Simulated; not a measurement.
Run report: C2H10B4Si, geometry relaxation (part 1 of 3)

- system: C2H10B4Si
- method: RKS PBE-D4/def2-SVP

The geometry: GFN2-xTB start. Figures and captions count atoms from 1; the log counts them from 0 in places.

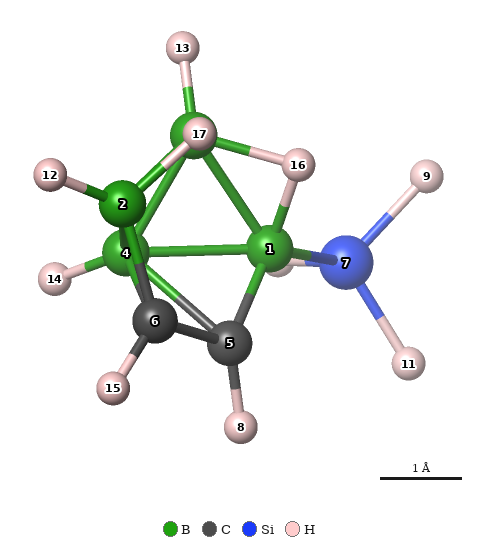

Figure 1. The input geometry (ball-and-stick view, seen at a tilt; atoms are numbered from 1 in the order of the input). Bond lengths as drawn: B–B 1.72 to 1.83 Å, B–C 1.52 to 1.78 Å, B–H 1.17 to 1.35 Å, B–Si 1.96 Å, C–C 1.42 Å, C–H 1.08 to 1.09 Å and H–Si 1.47 to 1.48 Å.

Key numbers:

```csv
quantity,value
outcome,converged
total energy,−12802.4840 eV
mean-field energy,−12802.0288 eV
dispersion energy,−0.4552 eV
HOMO,−6.69 eV
LUMO,−1.60 eV
largest force (length of the vector) at the end,0.013 eV/Å
dipole moment,1.67 D
hardware,"4 threads of Arm Neoverse V1, 23 GiB of memory available, shared host"
wall time,39 s (CPU time 2.4 min)
peak memory,0.21 GiB
```

The input:
```yaml
crystal:
  periodic: [false, false, false]
  atoms:
    - {symbol: B, position_ang: [-0.671270, 0.120260, 0.261590]}
    - {symbol: B, position_ang: [1.472790, 0.277220, -1.542890]}
    - {symbol: B, position_ang: [0.667920, 1.265280, -0.246150]}
    - {symbol: B, position_ang: [1.069950, -0.366250, 0.105100]}
    - {symbol: C, position_ang: [-0.382840, -1.103920, -0.592510]}
    - {symbol: C, position_ang: [0.702880, -1.027410, -1.504130]}
    - {symbol: Si, position_ang: [-1.836560, 0.125000, 1.834170]}
    - {symbol: H, position_ang: [-0.808470, -2.083670, -0.399740]}
    - {symbol: H, position_ang: [-2.558940, 1.400520, 2.029030]}
    - {symbol: H, position_ang: [-1.165700, -0.115080, 3.124840]}
    - {symbol: H, position_ang: [-2.904500, -0.892870, 1.777940]}
    - {symbol: H, position_ang: [2.503910, 0.425310, -2.078500]}
    - {symbol: H, position_ang: [1.015730, 2.260070, 0.266340]}
    - {symbol: H, position_ang: [1.750080, -0.935300, 0.865760]}
    - {symbol: H, position_ang: [1.050230, -1.949700, -1.956580]}
    - {symbol: H, position_ang: [-0.674650, 1.241270, -0.369650]}
    - {symbol: H, position_ang: [0.769430, 1.359280, -1.574620]}
basis:
  gaussian: {orbitals: def2-SVP}
hamiltonian: {xc: pbe, dispersion: d4}
scf: {lower_state_search: "off"}
output: {orbitals: {seedname: orbitals}}
relax: {f_tol: 0.02, max_steps: 100}
```

Launch command:
```bash
dft run in.yaml --threads 4 --pin off --events-out ev --progress --plain --max-ram 4787MiB
```

The program's output:
```
Functional definition: PBE
  name "PBE"
  cite "Perdew, Burke & Ernzerhof, Phys. Rev. Lett. 77, 3865 (1996) doi:10.1103/PhysRevLett.77.3865"
  parent pbe
  parameter kappa = 0.804
  parameter beta = 0.06672455060314922
  exchange = pbe_x(kappa = kappa, mu = beta*pi^2/3)
  correlation = pbe_c(beta = beta)
these checks for a lower state are left out or cut short: stability, starts, cluster_reference, orbital_swaps, neighbouring_geometries, increment
1708 factors; their error is unknown
mean field evaluation 1: about -12792.3023 eV, gradient 5.5e1 eV
mean field evaluation 2: about -12776.8422 eV, gradient 9.4e1 eV
mean field evaluation 4: about -12801.5949 eV, gradient 9.0e0 eV
mean field evaluation 8: about -12801.8346 eV, gradient 1.5e-1 eV
mean field evaluation 16: about -12801.7512 eV, gradient 2.6e-4 eV
mean field -12801.75122476 eV, -470.4556801713 hartree, gradient 5.1e-6 eV, S^2 0.000000; 0 other end points of the search recorded, 0 dependent functions left out
the calculation of the forces begins
reference -12801.75126943 eV, -470.4556818129 hartree; 28, 28 occupied and 124, 124 virtual orbitals, 1708 factors
relax step   1: F+E_penalty+E_count = -12802.20846411 eV  Δ(F+E_penalty+E_count) = +0.000e0 eV  max|allowed force component| = 1.058e0 eV/Å  Δτ_max = 0.0000 Å  (19 SCF iters, accepted)
these checks for a lower state are left out or cut short: stability, starts, cluster_reference, orbital_swaps, neighbouring_geometries, increment
1708 factors; their error is unknown
mean field -12801.97574428 eV, -470.4639311115 hartree, gradient 2.3e-6 eV, S^2 0.000000; 0 other end points of the search recorded, 0 dependent functions left out
[... from here on the field's lines of each further geometry are left out, up to the last ...]
relax step   2: F+E_penalty+E_count = -12802.43179059 eV  Δ(F+E_penalty+E_count) = -2.233e-1 eV  max|allowed force component| = 4.567e-1 eV/Å  Δτ_max = 0.0858 Å  (20 SCF iters, accepted)
relax step   3: F+E_penalty+E_count = -12802.46407163 eV  Δ(F+E_penalty+E_count) = -3.228e-2 eV  max|allowed force component| = 1.401e-1 eV/Å  Δτ_max = 0.0513 Å  (21 SCF iters, accepted)
relax step   4: F+E_penalty+E_count = -12802.46708142 eV  Δ(F+E_penalty+E_count) = -3.010e-3 eV  max|allowed force component| = 4.629e-2 eV/Å  Δτ_max = 0.0191 Å  (21 SCF iters, accepted)
relax step   5: F+E_penalty+E_count = -12802.46554028 eV  Δ(F+E_penalty+E_count) = +1.541e-3 eV  max|allowed force component| = 1.377e-1 eV/Å  Δτ_max = 0.0498 Å  (20 SCF iters, rejected (line search))
relax step   6: F+E_penalty+E_count = -12802.46816092 eV  Δ(F+E_penalty+E_count) = -1.080e-3 eV  max|allowed force component| = 1.481e-2 eV/Å  Δτ_max = 0.0243 Å  (21 SCF iters, accepted)
relax step   7: F+E_penalty+E_count = -12802.46859658 eV  Δ(F+E_penalty+E_count) = -4.357e-4 eV  max|allowed force component| = 2.534e-2 eV/Å  Δτ_max = 0.0272 Å  (21 SCF iters, accepted)
relax step   8: F+E_penalty+E_count = -12802.46887188 eV  Δ(F+E_penalty+E_count) = -2.753e-4 eV  max|allowed force component| = 8.913e-3 eV/Å  Δτ_max = 0.0263 Å  (21 SCF iters, accepted)
relax step   9: F+E_penalty+E_count = -12802.46941405 eV  Δ(F+E_penalty+E_count) = -5.422e-4 eV  max|allowed force component| = 3.470e-2 eV/Å  Δτ_max = 0.0739 Å  (20 SCF iters, accepted)
relax step  10: F+E_penalty+E_count = -12802.46992750 eV  Δ(F+E_penalty+E_count) = -5.134e-4 eV  max|allowed force component| = 7.233e-2 eV/Å  Δτ_max = 0.0621 Å  (20 SCF iters, accepted)
relax step  11: F+E_penalty+E_count = -12802.47072592 eV  Δ(F+E_penalty+E_count) = -7.984e-4 eV  max|allowed force component| = 8.711e-2 eV/Å  Δτ_max = 0.0534 Å  (20 SCF iters, accepted)
relax step  12: F+E_penalty+E_count = -12802.47166027 eV  Δ(F+E_penalty+E_count) = -9.343e-4 eV  max|allowed force component| = 1.237e-1 eV/Å  Δτ_max = 0.0971 Å  (20 SCF iters, accepted)
relax step  13: F+E_penalty+E_count = -12802.47299289 eV  Δ(F+E_penalty+E_count) = -1.333e-3 eV  max|allowed force component| = 1.118e-1 eV/Å  Δτ_max = 0.0483 Å  (21 SCF iters, accepted)
relax step  14: F+E_penalty+E_count = -12802.47522111 eV  Δ(F+E_penalty+E_count) = -2.228e-3 eV  max|allowed force component| = 7.035e-2 eV/Å  Δτ_max = 0.0721 Å  (20 SCF iters, accepted)
relax step  15: F+E_penalty+E_count = -12802.47610299 eV  Δ(F+E_penalty+E_count) = -8.819e-4 eV  max|allowed force component| = 1.636e-1 eV/Å  Δτ_max = 0.1913 Å  (19 SCF iters, accepted)
relax step  16: F+E_penalty+E_count = -12802.47863574 eV  Δ(F+E_penalty+E_count) = -2.533e-3 eV  max|allowed force component| = 7.058e-2 eV/Å  Δτ_max = 0.0280 Å  (21 SCF iters, accepted)
relax step  17: F+E_penalty+E_count = -12802.48019393 eV  Δ(F+E_penalty+E_count) = -1.558e-3 eV  max|allowed force component| = 2.908e-2 eV/Å  Δτ_max = 0.0511 Å  (21 SCF iters, accepted)
relax step  18: F+E_penalty+E_count = -12802.48152033 eV  Δ(F+E_penalty+E_count) = -1.326e-3 eV  max|allowed force component| = 4.732e-2 eV/Å  Δτ_max = 0.1054 Å  (20 SCF iters, accepted)
relax step  19: F+E_penalty+E_count = -12802.48099804 eV  Δ(F+E_penalty+E_count) = +5.223e-4 eV  max|allowed force component| = 1.461e-1 eV/Å  Δτ_max = 0.1349 Å  (20 SCF iters, rejected (line search))
relax step  20: F+E_penalty+E_count = -12802.48257995 eV  Δ(F+E_penalty+E_count) = -1.060e-3 eV  max|allowed force component| = 4.953e-2 eV/Å  Δτ_max = 0.0658 Å  (20 SCF iters, accepted)
relax step  21: F+E_penalty+E_count = -12802.48292836 eV  Δ(F+E_penalty+E_count) = -3.484e-4 eV  max|allowed force component| = 8.863e-2 eV/Å  Δτ_max = 0.0979 Å  (20 SCF iters, accepted)
relax step  22: F+E_penalty+E_count = -12802.48351159 eV  Δ(F+E_penalty+E_count) = -5.832e-4 eV  max|allowed force component| = 3.853e-2 eV/Å  Δτ_max = 0.0109 Å  (13 SCF iters, accepted)
the calculation of the forces begins
reference -12802.02865332 eV, -470.4658754827 hartree; 28, 28 occupied and 124, 124 virtual orbitals, 1708 factors
relax step  23: F+E_penalty+E_count = -12802.48380441 eV  Δ(F+E_penalty+E_count) = -2.928e-4 eV  max|allowed force component| = 7.962e-3 eV/Å  Δτ_max = 0.0188 Å  (21 SCF iters, accepted)
these checks for a lower state are left out or cut short: stability, starts, cluster_reference, orbital_swaps, neighbouring_geometries, increment
1708 factors; their error is unknown
mean field -12802.02878759 eV, -470.4658804171 hartree, gradient 2.5e-6 eV, S^2 0.000000; 0 other end points of the search recorded, 0 dependent functions left out
the calculation of the forces begins
reference -12802.02883261 eV, -470.4658820715 hartree; 28, 28 occupied and 124, 124 virtual orbitals, 1708 factors
relax step  24: F+E_penalty+E_count = -12802.48399508 eV  Δ(F+E_penalty+E_count) = -1.907e-4 eV  max|allowed force component| = 1.107e-2 eV/Å  Δτ_max = 0.0399 Å  (21 SCF iters, accepted)
```

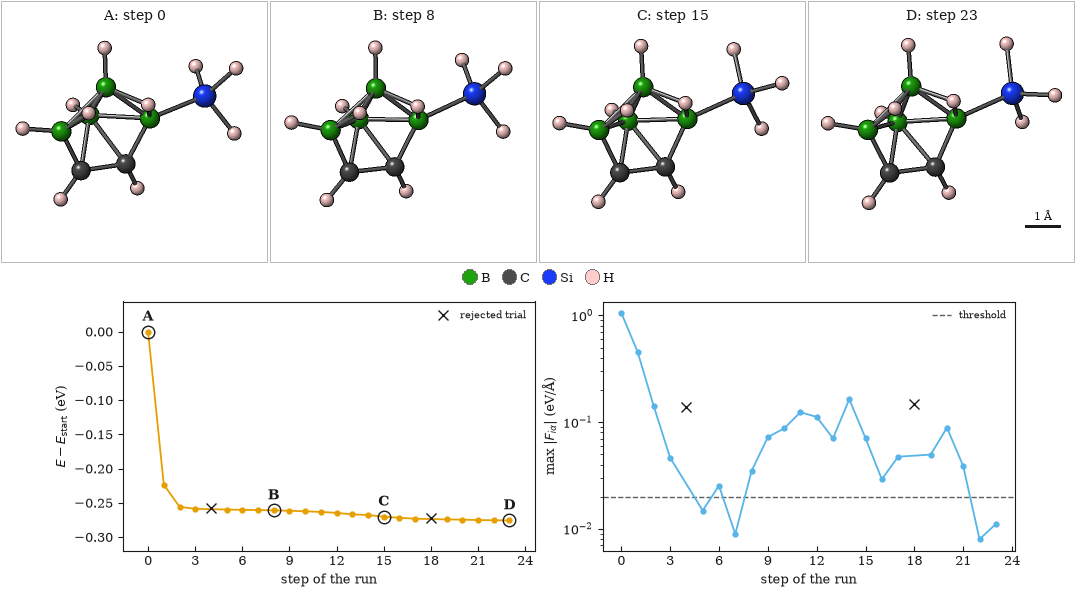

Figure 2. Frames of the relaxation (ball-and-stick view, seen at a tilt) above the curves, on which the letters mark them (the first geometry is step 0 here and step 1 in the log).

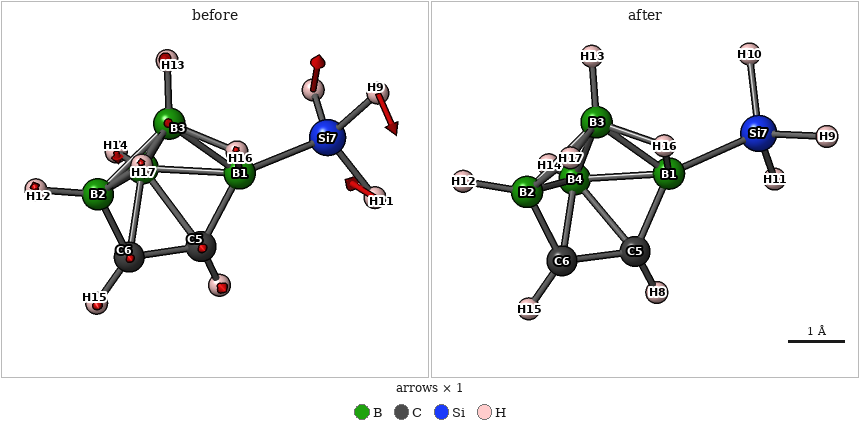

Figure 3. Before (left) and after (right) the relaxation, at one scale (ball-and-stick view, seen at a tilt). The red arrows give the displacements, at true length. H10 moves most after the best rigid fit: 0.99 Å. By element the largest moves are H 0.99 Å, B 0.21 Å, C 0.20 Å, Si 0.08 Å. Distances before and after: B1–Si7 1.957 → 2.009 Å, B1–H16 1.287 → 1.334 Å, B2–H17 1.291 → 1.336 Å, B1–B3 1.834 → 1.796 Å. Among the angles that change: B3–B4–H14 137.1° → 130.9°, C5–B4–H14 122.1° → 127.4°, B1–H16–B3 88.2° → 83.6°. The energy falls by 0.276 eV in 23 geometry steps. Largest force component: 1.1 eV/Å at the start, 0.011 eV/Å at the end. The line search rejected the trial steps at points 4, 18 (counted from 0) and went back. (Atoms are counted from 1 in the order of the input.)

```
Total energy: -12802.48404010 eV, -470.4826106382 hartree
Atom 0 at    -0.661092     0.126460     0.249759 Å, force     0.000746    -0.000229     0.003993 eV/Å
Atom 1 at     1.513653     0.262948    -1.474760 Å, force    -0.000927     0.003562     0.001448 eV/Å
Atom 2 at     0.753777     1.166283    -0.129775 Å, force    -0.005897     0.002072    -0.006995 eV/Å
Atom 3 at     0.978374    -0.552358     0.029711 Å, force    -0.011068    -0.005657    -0.004395 eV/Å
Atom 4 at    -0.508451    -1.036401    -0.748259 Å, force     0.009471     0.002579     0.000744 eV/Å
Atom 5 at     0.612225    -0.967268    -1.634218 Å, force    -0.000091    -0.002277    -0.000576 eV/Å
Atom 6 at    -1.836251     0.190927     1.878044 Å, force    -0.003375     0.001695     0.003703 eV/Å
Atom 7 at    -1.016310    -2.003500    -0.600283 Å, force     0.000354     0.000594     0.000184 eV/Å
Atom 8 at    -3.124260     0.932674     1.613523 Å, force     0.005487    -0.004319     0.000746 eV/Å
Atom 9 at    -1.172621     0.865863     3.051710 Å, force    -0.002929    -0.002100    -0.005082 eV/Å
Atom 10 at    -2.204748    -1.210704     2.298437 Å, force     0.002795     0.005767    -0.000914 eV/Å
Atom 11 at     2.620985     0.447844    -1.916666 Å, force     0.000390    -0.000605     0.000415 eV/Å
Atom 12 at     1.189247     2.095569     0.501849 Å, force     0.001880     0.000305     0.002432 eV/Å
Atom 13 at     1.637389    -1.192035     0.808643 Å, force     0.000310     0.000925    -0.000179 eV/Å
Atom 14 at     0.947605    -1.882637    -2.148811 Å, force    -0.000683     0.000314     0.000232 eV/Å
Atom 15 at    -0.584465     1.331185    -0.318860 Å, force     0.003021    -0.000177     0.000283 eV/Å
Atom 16 at     0.854933     1.425161    -1.460043 Å, force     0.000515    -0.002447     0.003963 eV/Å
Dipole moment:    -0.011179    -0.095358    -0.333611 e Å
Checks for a lower state left out: stability, starts, cluster_reference, orbital_swaps, neighbouring_geometries, increment
```

Trajectory as extended XYZ (Å, eV, eV/Å), 24 frames, from step=1 to step=24:
```
17
Properties=species:S:1:pos:R:3:forces:R:3 step=1 energy=-12802.20846
B    -0.6713    0.1203    0.2616    0.9157  -0.2008  -0.0802
B     1.4728    0.2772   -1.5429   -0.3400  -0.4124   0.7682
B     0.6679    1.2653   -0.2462   -0.0720  -1.0580  -0.0800
B     1.0699   -0.3663    0.1051   -0.6514  -0.3287  -0.8096
C    -0.3828   -1.1039   -0.5925    0.0304   0.3001  -0.4588
C     0.7029   -1.0274   -1.5041   -0.5110   0.3779  -0.0115
Si   -1.8366    0.1250    1.8342   -0.3319   0.2645   0.4044
H    -0.8085   -2.0837   -0.3997   -0.2155  -0.4957   0.3265
H    -2.5589    1.4005    2.0290   -0.2186   0.5559  -0.0289
H    -1.1657   -0.1151    3.1248    0.4578  -0.1239   0.4759
H    -2.9045   -0.8929    1.7779   -0.3558  -0.5040  -0.2077
H     2.5039    0.4253   -2.0785    0.8136   0.3722  -0.2990
H     1.0157    2.2601    0.2663    0.1997   0.7526   0.3153
H     1.7501   -0.9353    0.8658    0.5949  -0.2372   0.7074
H     1.0502   -1.9497   -1.9566    0.4028  -0.4740  -0.1875
H    -0.6746    1.2413   -0.3696   -0.2853   0.6250  -0.4522
H     0.7694    1.3593   -1.5746   -0.4334   0.5864  -0.3821
```
